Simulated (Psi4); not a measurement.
**B3LYP/cc-pVDZ run of C3H5Cl (SMILES C/C=C/Cl)**

What is the vertical singlet–triplet gap of C3H5Cl at B3LYP/cc-pVDZ? 

The calculation is run with Psi4 1.11.

4 further runs of the same task are left out: 3 that didn't finish, 1 set aside as unsound or not needed.

**The experiment to reproduce.**

From NIST CCCBDB, for the gas: dipole moment 1.97 D.

The runs below are set against these values where they give the same quantity.

### 1 Starting point

C3H5Cl: 9 atoms, total charge 0, spin state singlet. SMILES: `C/C=C/Cl`. Geometry: relaxed at PBE0-D4/def2-TZVP.

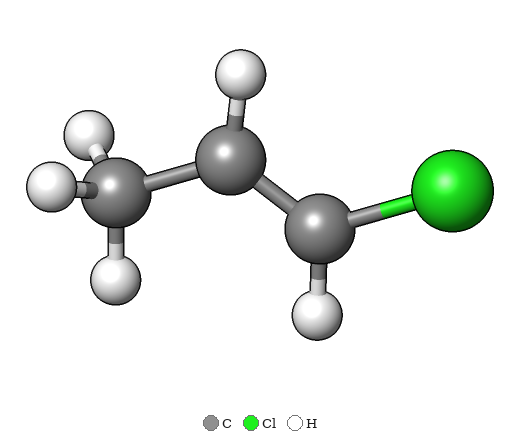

The structure, seen from a chosen angle (carbon grey, chlorine green, hydrogen white).

### 2 The energy at B3LYP/cc-pVDZ

Contents of job.py:

```python
import psi4

psi4.set_memory('2200 MB')
psi4.set_num_threads(1)
psi4.set_output_file('run.log', False)

mol = psi4.geometry("""
C      0.174030     1.081720    -0.481760
C      0.079560    -0.394680    -0.311190
C     -0.271700    -0.974230     0.824660
Cl    -0.380880    -2.682470     1.023190
H     -0.499480     1.426620    -1.272190
H     -0.080490     1.611010     0.438130
H      1.185800     1.376040    -0.776810
H      0.312930    -1.019920    -1.168380
H     -0.519780    -0.424080     1.724330
symmetry c1
""")

psi4.set_options({
    'basis': 'cc-pVDZ',
    'reference': 'rks',
    'puream': True,
    'e_convergence': 1e-09,
    'd_convergence': 1e-08,
    'scf_type': 'pk',
    'dft_radial_points': 99,
    'dft_spherical_points': 590,
})

energy_value, wavefunction = psi4.energy("B3LYP", return_wfn=True)
psi4.oeprop(wavefunction, "LOWDIN_CHARGES", "WIBERG_LOWDIN_INDICES", "DIPOLE")
print('E =', round(energy_value, 9))
```

On the command line:

```bash
$ python job.py
```

run.log:

```text
[...]
  Running in c1 symmetry.
[...]
  Nuclear repulsion =  142.331544706865827
[...]
  Multiplicity = 1
[...]
  Nalpha       = 20
  Nbeta        = 20
[...]
    Number of basis functions: 85
[...]
   @RKS iter   1:  -577.20282859513804   -6.68558e-02   8.87136e-03 ADIIS/DIIS
[...]
   @RKS iter  12:  -577.52993619684889   -1.81899e-12   2.11981e-09 DIIS
[...]
    Orbital Energies [Eh]
    ---------------------
    Doubly Occupied:
       1A   -101.539119     2A    -10.235879     3A    -10.200642
       4A    -10.196347     5A     -9.457768     6A     -7.220149
       7A     -7.210776     8A     -7.210268     9A     -0.873598
      10A     -0.786683    11A     -0.680835    12A     -0.570625
      13A     -0.472534    14A     -0.455499    15A     -0.425918
      16A     -0.388911    17A     -0.371537    18A     -0.357488
      19A     -0.306630    20A     -0.247998
[...]
  @RKS Final Energy:  -577.52993619684889
   => Energetics <=
    Nuclear Repulsion Energy =            142.3315447068658273
    One-Electron Energy =               -1074.5750499353266605
    Two-Electron Energy =                 392.1573365576801962
    DFT Exchange-Correlation Energy =     -37.4437675260681431
    Empirical Dispersion Energy =           0.0000000000000000
    VV10 Nonlocal Energy =                  0.0000000000000000
    Total Energy =                       -577.5299361968488938
[...]
 Multipole Moments:
 ------------------------------------------------------------------------------------
     Multipole            Electronic (a.u.)      Nuclear  (a.u.)        Total (a.u.)
 ------------------------------------------------------------------------------------
 L = 1.  Multiply by 2.5417464519 to convert [e a0] to [Debye]
 Dipole X            :         -1.2948529            1.3744873            0.0796345
 Dipole Y            :         -9.2228768            9.9170871            0.6942103
 Dipole Z            :          3.4671048           -3.6673207           -0.2002159
 Magnitude           :                                                    0.7268810
[...]
```

The script printed:

```text
E = -577.529936197
```

Wall time 27 s (1 thread of Intel Xeon Platinum 8259CL at 2.50GHz (Skylake/Cascade Lake), shared host); peak memory 1.5 GiB.

### 3 The triplet: energy and forces at UB3LYP/cc-pVDZ

Contents of job.dat:

```
memory 2.2 GB

molecule {
  0 3
  C      0.174030     1.081720    -0.481760
  C      0.079560    -0.394680    -0.311190
  C     -0.271700    -0.974230     0.824660
  Cl    -0.380880    -2.682470     1.023190
  H     -0.499480     1.426620    -1.272190
  H     -0.080490     1.611010     0.438130
  H      1.185800     1.376040    -0.776810
  H      0.312930    -1.019920    -1.168380
  H     -0.519780    -0.424080     1.724330
  units angstrom
  symmetry c1
}

set {
  basis                cc-pVDZ
  reference            uks
  puream               true
  e_convergence        1e-09
  d_convergence        1e-08
  scf_type             pk
  dft_radial_points    99
  dft_spherical_points 590
  maxiter              100
}

result = gradient('b3lyp')
```

On the command line:

```bash
$ psi4 -n 1 job.dat job.out
```

job.out:

```text
[...]
  Running in c1 symmetry.
[...]
  Nuclear repulsion =  142.331544706865827
[...]
  Multiplicity = 3
[...]
  Nalpha       = 21
  Nbeta        = 19
[...]
    Number of basis functions: 85
[...]
   @UKS iter   1:  -576.81842400125822    3.17549e-01   1.10161e-02 DIIS/ADIIS
[...]
   @UKS iter  14:  -577.37305949347569   -3.18323e-12   7.35153e-09 DIIS
[...]
   @S^2 Observed:                2.006874148E+00
[...]
  @UKS Final Energy:  -577.37305949347569
   => Energetics <=
    Nuclear Repulsion Energy =            142.3315447068658273
    One-Electron Energy =               -1074.2258613036383395
    Two-Electron Energy =                 391.9962006277008868
    DFT Exchange-Correlation Energy =     -37.4749435244040612
    Empirical Dispersion Energy =           0.0000000000000000
    VV10 Nonlocal Energy =                  0.0000000000000000
    Total Energy =                       -577.3730594934756937
[...]
 Multipole Moments:
 ------------------------------------------------------------------------------------
     Multipole            Electronic (a.u.)      Nuclear  (a.u.)        Total (a.u.)
 ------------------------------------------------------------------------------------
 L = 1.  Multiply by 2.5417464519 to convert [e a0] to [Debye]
 Dipole X            :         -1.3280286            1.3744873            0.0464587
 Dipole Y            :         -9.4315507            9.9170871            0.4855364
 Dipole Z            :          3.5588410           -3.6673207           -0.1084797
 Magnitude           :                                                    0.4996717
[...]
  -Total Gradient:
     Atom            X                  Y                   Z
    ------   -----------------  -----------------  -----------------
       1        0.002068268982     0.014485221170    -0.005587729243
       2       -0.053627254738    -0.077081700485     0.174561327701
       3        0.054849609163     0.079489023443    -0.178441605356
       4       -0.001429797818    -0.002105488632     0.004618673175
       5        0.004929066769    -0.005725800459     0.007125940183
       6        0.001437558774    -0.004418774318    -0.005342017708
       7       -0.008305831595    -0.005330717987     0.003235564974
       8       -0.001415062948     0.000478842810     0.004882467752
       9        0.001492725785     0.000203014050    -0.005050762417
[...]
```

Run time: 72 s. Hardware: 1 thread of Intel Xeon Platinum 8259CL at 2.50GHz (Skylake/Cascade Lake), shared host; peak memory 1.5 GiB.

### 4 Results

Level: B3LYP/cc-pVDZ.

```
                                        quantity          value
                           singlet: total energy  -577.52994 Eh
                          singlet: dipole moment         1.85 D
                            singlet: HOMO energy       -6.75 eV
                            singlet: LUMO energy        0.15 eV
                          singlet: HOMO–LUMO gap        6.90 eV
                           triplet: total energy  -577.37306 Eh
                          triplet: dipole moment         1.27 D
     triplet: HOMO energy (highest over α and β)       -2.61 eV
                                   triplet: ⟨S²⟩          2.007
               triplet: largest force on an atom    10.434 eV/Å
vertical energy of the triplet above the singlet       4.269 eV
```

In words: At this shape the triplet lies 4.27 eV (412 kJ/mol) above the singlet. At B3LYP/cc-pVDZ: Experiment gives 1.97 D for the dipole moment (NIST CCCBDB), so the computed value is 0.12 D (6 %) too low.
